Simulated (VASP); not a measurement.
# Which native defect does Sb2Pt (Geversite) form most easily?, part 4 of 6

Aim: formation energies of the vacancies and antisites of Sb2Pt (Geversite), in the two limits of its composition. The start is a cell from a database of measured crystal structures.

VASP 6.6.1, plane waves and PAW; the level of theory is named at each step.

So far. Step 5 (Reference Sb): The run ended after 8 ionic steps, 0.006 eV below its first step, once forces and stress met EDIFFG = -0.02. Step 5 (Reference Sb): Energy at zero smearing: -9.12087 eV.

## (6) Relaxing the defect, 47 atoms, defect Pt vacancy

This step: PBEsol; plane waves and PAW (Pt, Sb) (VASP 6.6.1).

System of this step: Sb32Pt15 (Geversite). The cell holds 47 atoms: 15 Pt and 32 Sb. Its edges and angles: a = 11.189 Å, b = 11.189 Å, c = 11.189 Å, α = 109.5°, β = 109.5°, γ = 109.5°. It derives from Sb2Pt (Geversite). Nearest the centre at fractional (0.500, 0.250, 0.250): Sb20 at 2.68 Å, Sb27 at 2.68 Å, Sb44 at 2.68 Å, Sb40 at 2.68 Å, Sb39 at 2.68 Å, Sb31 at 2.68 Å, Sb16 at 4.19 Å, Sb35 at 4.19 Å.

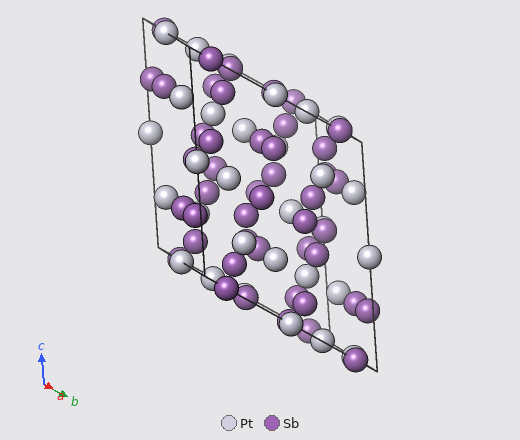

The cell of this step (platinum light grey, antimony purple). Some periodic images of atoms are drawn too.

The host is treated as a metal, since its gap is under 0.3 eV or closed. The run keeps 6 symmetry operations, which cuts the number of k-points but bars distortions that break them. The atoms relax at the host's fixed cell.

The input, INCAR:

```
SYSTEM = Sb32Pt15
PREC = Normal
ENCUT = 300
EDIFF = 1E-05
NELM = 120
ISMEAR = 1
SIGMA = 0.2
LREAL = Auto
ALGO = Fast
GGA = PS
NBANDS = 192
LASPH = .TRUE.
LORBIT = 11
LWAVE = .FALSE.
LCHARG = .TRUE.
KPAR = 4
NCORE = 2
IBRION = 2
NSW = 50
ISIF = 2
EDIFFG = -0.03
POTIM = 0.4
MAXMIX = 40
ISYM = 2
```

The input, POSCAR:

```
Sb32Pt15
1.0
   -6.4602121530      6.4602121530      6.4602121530
    6.4602121530     -6.4602121530      6.4602121530
    6.4602121530      6.4602121530     -6.4602121530
Pt Sb
15 32
Direct
    0.0000000000      0.7500000000      0.2500000000
    0.0000000000      0.2500000000      0.7500000000
    0.5000000000      0.7500000000      0.7500000000
    0.2500000000      0.2500000000      0.5000000000
    0.7500000000      0.7500000000      0.5000000000
    0.7500000000      0.2500000000      0.0000000000
    0.2500000000      0.7500000000      0.0000000000
    0.2500000000      0.5000000000      0.2500000000
    0.7500000000      0.0000000000      0.2500000000
    0.7500000000      0.5000000000      0.7500000000
    0.2500000000      0.0000000000      0.7500000000
    0.0000000000      0.0000000000      0.0000000000
    0.5000000000      0.5000000000      0.0000000000
    0.5000000000      0.0000000000      0.5000000000
    0.0000000000      0.5000000000      0.5000000000
    0.5000000000      0.6248077900      0.2500000000
    0.0000000000      0.1248077900      0.2500000000
    0.0000000000      0.6248077900      0.7500000000
    0.5000000000      0.1248077900      0.7500000000
    0.6248077900      0.2500000000      0.5000000000
    0.1248077900      0.7500000000      0.5000000000
    0.1248077900      0.2500000000      0.0000000000
    0.6248077900      0.7500000000      0.0000000000
    0.2500000000      0.5000000000      0.6248077900
    0.7500000000      0.0000000000      0.6248077900
    0.7500000000      0.5000000000      0.1248077900
    0.2500000000      0.0000000000      0.1248077900
    0.6251922100      0.6251922100      0.6251922100
    0.1251922100      0.1251922100      0.6251922100
    0.1251922100      0.6251922100      0.1251922100
    0.6251922100      0.1251922100      0.1251922100
    0.5000000000      0.3751922100      0.7500000000
    0.0000000000      0.8751922100      0.7500000000
    0.0000000000      0.3751922100      0.2500000000
    0.5000000000      0.8751922100      0.2500000000
    0.3751922100      0.7500000000      0.5000000000
    0.8751922100      0.2500000000      0.5000000000
    0.8751922100      0.7500000000      0.0000000000
    0.3751922100      0.2500000000      0.0000000000
    0.7500000000      0.5000000000      0.3751922100
    0.2500000000      0.0000000000      0.3751922100
    0.2500000000      0.5000000000      0.8751922100
    0.7500000000      0.0000000000      0.8751922100
    0.3748077900      0.3748077900      0.3748077900
    0.8748077900      0.8748077900      0.3748077900
    0.8748077900      0.3748077900      0.8748077900
    0.3748077900      0.8748077900      0.8748077900
```

The input, KPOINTS:

```
Automatic mesh
0
Gamma
3 3 3
0 0 0
```

PAW data sets: Pt and Sb (PBE family, release 64).

Started as:

```
> mpirun -np 8 vasp_std
```

Log:

```text
[banner, memory and clock lines left out]
running    8 mpi-ranks, on    1 nodes
 distrk:  each k-point on    2 cores,    4 groups
 distr:  one band on    2 cores,    1 groups

 POSCAR found type information on POSCAR PtSb
 POSCAR found :  2 types and      47 ions
 [... a notice as in an earlier step ...]

 LDA part: xc-table for (Slater+PW92), standard interpolation
 POSCAR, INCAR and KPOINTS ok, starting setup
 FFT: planning ... GRIDC
 FFT: planning ... GRID_SOFT
 FFT: planning ... GRID
 WAVECAR not read
 entering main loop
       N       E                     dE             d eps       ncg     rms          rms(c)
DAV:   1     0.135983162431E+04    0.13598E+04   -0.86244E+04  2304   0.879E+02
DAV:   2    -0.168212371942E+03   -0.15280E+04   -0.14593E+04  2656   0.206E+02
DAV:   3    -0.276630467844E+03   -0.10842E+03   -0.10525E+03  2680   0.569E+01
DAV:   4    -0.279691423459E+03   -0.30610E+01   -0.30229E+01  2768   0.946E+00
DAV:   5    -0.279800801854E+03   -0.10938E+00   -0.10918E+00  2848   0.168E+00    0.344E+01
RMM:   6    -0.273271465789E+03    0.65293E+01   -0.43388E+01  2304   0.123E+01    0.147E+01
RMM:   7    -0.271511488752E+03    0.17600E+01   -0.49602E+00  2304   0.425E+00    0.834E+00
RMM:   8    -0.271152822615E+03    0.35867E+00   -0.10197E+00  2304   0.182E+00    0.150E+00
RMM:   9    -0.271137901254E+03    0.14921E-01   -0.35307E-01  2310   0.106E+00    0.640E-01
RMM:  10    -0.271142907193E+03   -0.50059E-02   -0.80919E-02  2320   0.572E-01    0.293E-01
RMM:  11    -0.271143090414E+03   -0.18322E-03   -0.29865E-02  2430   0.270E-01    0.110E-01
RMM:  12    -0.271143902916E+03   -0.81250E-03   -0.81472E-03  2713   0.121E-01    0.782E-02
RMM:  13    -0.271143888411E+03    0.14506E-04   -0.10346E-03  2342   0.618E-02    0.459E-02
RMM:  14    -0.271143854246E+03    0.34164E-04   -0.24276E-04  2339   0.299E-02    0.869E-03
RMM:  15    -0.271143858316E+03   -0.40695E-05   -0.57557E-05  1868   0.119E-02
   1 F= -.27114386E+03 E0= -.27114311E+03  d E =-.271144E+03
 curvature:   0.00 expect dE= 0.000E+00 dE for cont linesearch  0.000E+00
 trial: gam= 0.00000 g(F)=  0.114E+00 g(S)=  0.000E+00 ort = 0.000E+00 (trialstep = 0.100E+01)
 search vector abs. value=  0.114E+00
 bond charge predicted
       N       E                     dE             d eps       ncg     rms          rms(c)
DAV:   1    -0.271229805789E+03   -0.85952E-01   -0.27942E+00  2496   0.307E+00    0.392E-01
RMM:   2    -0.271239048335E+03   -0.92425E-02   -0.10287E-01  2304   0.674E-01    0.160E-01
RMM:   3    -0.271240852357E+03   -0.18040E-02   -0.19292E-02  2338   0.300E-01    0.151E-01
RMM:   4    -0.271240858894E+03   -0.65375E-05   -0.50948E-03  2327   0.157E-01    0.690E-02
RMM:   5    -0.271240953830E+03   -0.94936E-04   -0.14367E-03  2530   0.771E-02    0.453E-02
RMM:   6    -0.271240956099E+03   -0.22688E-05   -0.32052E-04  2623   0.337E-02    0.135E-02
RMM:   7    -0.271240965514E+03   -0.94151E-05   -0.84104E-05  2145   0.183E-02
   2 F= -.27124097E+03 E0= -.27123799E+03  d E =-.971072E-01
[... from here on, the cycles between the ionic steps are left out ...]
   3 F= -.27132152E+03 E0= -.27131500E+03  d E =-.177664E+00
   4 F= -.27132724E+03 E0= -.27131977E+03  d E =-.183386E+00
   5 F= -.27137110E+03 E0= -.27136292E+03  d E =-.438509E-01
   6 F= -.27138840E+03 E0= -.27137973E+03  d E =-.611530E-01
   7 F= -.27138420E+03 E0= -.27137460E+03  d E =-.569520E-01
   8 F= -.27139333E+03 E0= -.27138427E+03  d E =-.660870E-01
   9 F= -.27141321E+03 E0= -.27140377E+03  d E =-.198792E-01
  10 F= -.27141371E+03 E0= -.27140420E+03  d E =-.203809E-01
  11 F= -.27141851E+03 E0= -.27140911E+03  d E =-.479424E-02
  12 F= -.27141944E+03 E0= -.27141010E+03  d E =-.573212E-02
  13 F= -.27141939E+03 E0= -.27141014E+03  d E =-.567592E-02
  14 F= -.27141980E+03 E0= -.27141050E+03  d E =-.608388E-02
 curvature:  -1.31 expect dE=-0.143E-02 dE for cont linesearch -0.337E-05
 trial: gam= 0.26276 g(F)=  0.109E-02 g(S)=  0.000E+00 ort = 0.970E-04 (trialstep = 0.222E+01)
 search vector abs. value=  0.140E-02
 bond charge predicted
       N       E                     dE             d eps       ncg     rms          rms(c)
DAV:   1    -0.271419410611E+03    0.38397E-03   -0.65131E-01  2352   0.140E+00    0.107E-01
RMM:   2    -0.271420557587E+03   -0.11470E-02   -0.97240E-03  2304   0.259E-01    0.145E-01
RMM:   3    -0.271420614621E+03   -0.57034E-04   -0.25844E-03  2307   0.118E-01    0.552E-02
RMM:   4    -0.271420693891E+03   -0.79270E-04   -0.82507E-04  2953   0.578E-02    0.498E-02
RMM:   5    -0.271420686149E+03    0.77425E-05   -0.82379E-05  2169   0.188E-02
  15 F= -.27142069E+03 E0= -.27141150E+03  d E =-.890211E-03
 trial-energy change:   -0.000890  1 .order   -0.000860   -0.002483    0.000764
 step:   1.6993(harm=  1.6993)  dis= 0.00214  next Energy=  -271.420745 (dE=-0.950E-03)
 reached required accuracy - stopping structural energy minimisation
```

Wall time 8.2 min (8 MPI ranks of AMD EPYC 9R45, shared host); peak memory 3.1 GiB; 64 min of CPU time.

OUTCAR, selected parts (step 6):

```text
   k-points           NKPTS =      6   k-points in BZ     NKDIM =      6   number of bands    NBANDS=    192

   NELECT =     310.0000    total number of electrons

 E-fermi :   8.7601

 k-point     1 :       0.0000    0.0000    0.0000
  band No.  band energies     occupation
    ...
    153       8.4244      2.03900
    154       8.4244      2.03900
    155       8.4526      2.05193
    156       8.4526      2.05193
    157       8.7244      1.29665
    158       8.8226      0.49805
    159       9.6592     -0.00000
    160       9.7963     -0.00000
    161       9.7963     -0.00000
    162      10.3999     -0.00000
    ...

  Total       -6.8829958     -6.8829958     -6.8829958      0.9702923      0.9702923     -0.9702923
  in kB      -10.2255753    -10.2255753    -10.2255753      1.4414940      1.4414940     -1.4414940
  external PRESSURE =     -10.2255753 kB  Pullay stress =       0.0000000 kB

 POSITION                                       TOTAL-FORCE (eV/Angst)
 -----------------------------------------------------------------------------------
      6.46021     -3.23011      3.23011         0.000000     -0.000000     -0.000000
      6.46021      3.23011     -3.23011         0.000000     -0.000000     -0.000000
      6.46021      3.23011      3.23011         0.000000     -0.000000     -0.000000
      3.23794      3.23686     -0.01145         0.014719     -0.008875      0.013590
      3.22053      3.23337      6.44673        -0.007886      0.012485      0.012484
      3.22227      9.68357      0.01145        -0.014719      0.008875     -0.013590
      3.23968     -3.23337      6.47370         0.007886     -0.012485     -0.012484
      3.21662      0.00958      3.22684         0.012484      0.007886     -0.012485
     -3.21662      6.45064      3.23337        -0.012484     -0.007886      0.012485
      3.24156      6.46804      3.23686        -0.013590      0.014719     -0.008875
      9.67886     -0.00783      3.22336         0.013590     -0.014719      0.008875
      6.46696      6.44876      6.45238        -0.008875      0.013590     -0.014719
     -0.00326      0.01349      6.45064        -0.012485     -0.012484     -0.007886
      0.00326      6.44673      0.00958         0.012485      0.012484      0.007886
      6.45346      0.01145      0.00783         0.008875     -0.013590      0.014719
      2.41269      0.81741      5.64280         0.001966     -0.001966      0.001966
     -4.03329      7.26865      5.64123        -0.000382     -0.003888     -0.003793
      8.88188      0.81899     -0.80318         0.003888      0.003793     -0.000382
      2.41112      7.26340     -0.80844        -0.003793      0.000382      0.003888
      0.86638      5.53099      2.44030         0.000490      0.001898      0.005700
      7.26670     -0.82485      2.40523        -0.014357      0.007846     -0.008901
      7.24361      5.67284     -4.01916        -0.011585      0.006879     -0.008263
      0.82730     -0.81090      8.88033         0.016286      0.000793      0.007687
      5.63533      2.42362      0.82485        -0.008901      0.014357     -0.007846
[...]
-----------------------------------------------------------------------------------
    total drift:                                0.000000      0.000000      0.000000

  FREE ENERGIE OF THE ION-ELECTRON SYSTEM (eV)
  ---------------------------------------------------
  free  energy   TOTEN  =      -271.4206861487 eV

  energy  without entropy=     -271.3931406624  energy(sigma->0) =     -271.41150432

[... 5 parts as in an earlier step ...]

[... 12 further parts left out ...]
```

The run keeps the 6 symmetry operations of its start, so it cannot find a distortion of lower symmetry.

Step by step:

```csv
step,energy less that of the first step (eV),largest force (eV/Å)
1,0.0000,0.6071
2,-0.0971,0.4672
3,-0.1777,0.2302
4,-0.1834,0.1925
5,-0.2272,0.1838
6,-0.2445,0.1780
7,-0.2403,0.2084
8,-0.2495,0.1886
9,-0.2694,0.0716
10,-0.2699,0.0874
11,-0.2746,0.0478
12,-0.2756,0.0315
13,-0.2755,0.0544
14,-0.2759,0.0372
15,-0.2768,0.0219
```

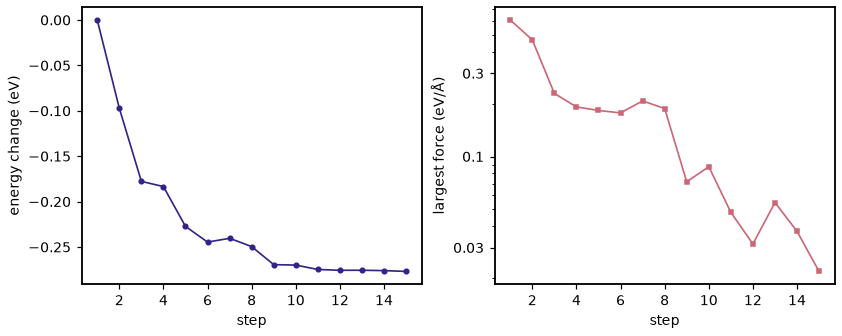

Energy and largest force along the relaxation.

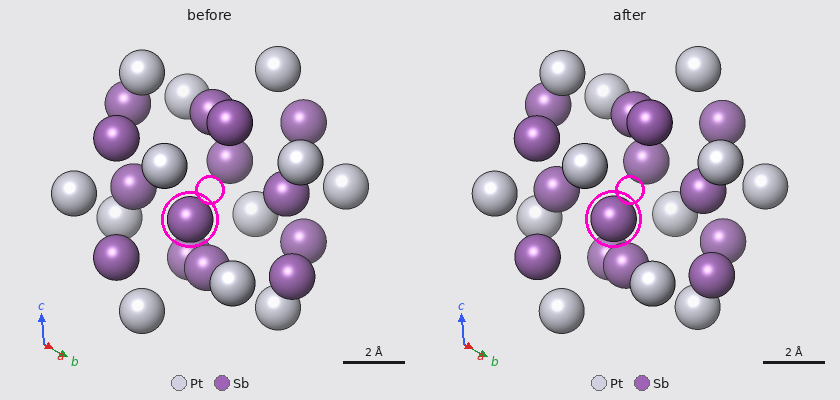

Before and after: the atoms that start within 5 Å of the centre. Sb31, which moves most, is ringed if it is among them. A ring with no atom in it marks the empty centre.

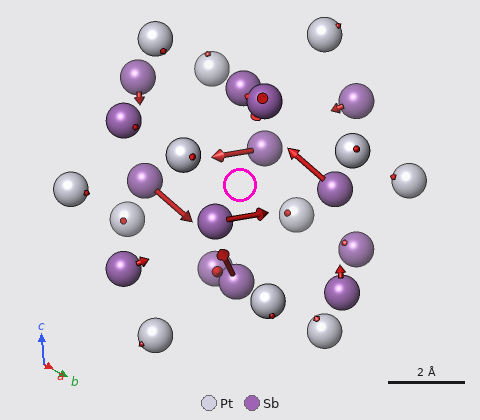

Displacements in the relaxation near the centre, exaggerated; the longest in the cell stands for 0.13 Å. A ring marks the centre wherever it is empty.

The atoms that moved most (Å):

```csv
atom,dx,dy,dz,length
Sb31,0.120,-0.019,0.058,0.135
Sb27,0.019,-0.058,0.120,0.135
Sb40,-0.019,0.058,-0.120,0.135
Sb39,-0.058,0.120,-0.019,0.135
Sb44,-0.120,0.019,-0.058,0.135
Sb20,0.058,-0.120,0.019,0.135
Sb41,-0.020,-0.025,0.021,0.039
Sb47,0.021,0.020,0.025,0.039
```

This step gave:

| Property | Result |
| --- | --- |
| electronic cycles | 125 |
| electrons | 310 |
| free energy (TOTEN) | -271.4207 eV |
| energy at zero smearing | -271.4115 eV |
| Fermi energy | 8.760 eV |

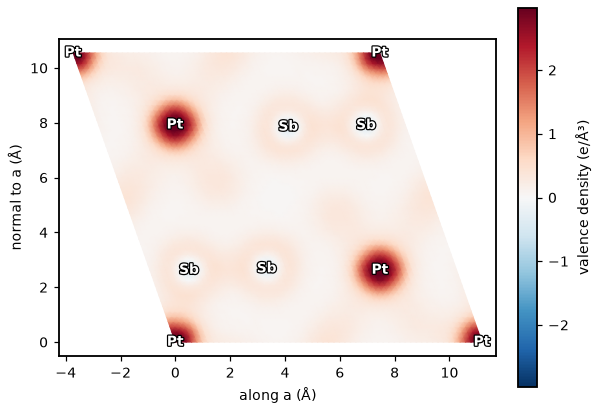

Valence density in the ac plane at fractional y = 0.250, through the centre, with atoms of Pt and Sb within 0.45 Å of it. It is the smooth field of the valence electrons, not physical close to the nuclei.

The run ended after 15 ionic steps, 0.277 eV below its first step, once the forces on the free atoms met EDIFFG = -0.03.

The 6 first neighbours (Sb) lie 2.68 Å from the site in the perfect crystal and 2.58 Å on average after the relaxation (-3.6 %).

## (7) Energies of this defect, 47 atoms, defect vacancy, element Pt

This step: point defect, PBEsol; plane waves and PAW (VASP 6.6.1).

This step runs nothing: it gathers the runs above.

Numbers from this step:

| Quantity | Value |
| --- | --- |
| formation energy of the neutral defect | 3.319 eV |
| host formation enthalpy | -0.5047 eV/atom |

Formation energy:

```csv
formation energy (eV),largest move (Å)
3.32,0.1349
```

The formation energy is the energy of the relaxed defect cell less that of the perfect cell, with each removed atom booked to its reference and each added atom taken from it.

References, in eV an atom: Pt -6.972 (crystal Fm-3m) and Sb -4.560 (crystal R-3m). They were run at the supercell's cutoff and functional, without U, and count each element from its own phase.

[end of part 4 of 6]

[Lines on the potential files, build, host, timing and source positions are cut from VASP's logs without a mark.]

[Logs are printed without paths, hosts, clocks, repeated set-up lines and the standing remarks that a program may print on its own settings, such as how far it seeks lower states.]

[Hosts, paths, dates, database ids (printed as entryN), source tags and the programs' standing remarks are cut or masked in the printed files.]

[Runs that stopped without an error message from VASP are left out.]

[In band tables of VASP the shares of atoms and orbitals are scaled to a sum of 1 inside the atoms' spheres.]
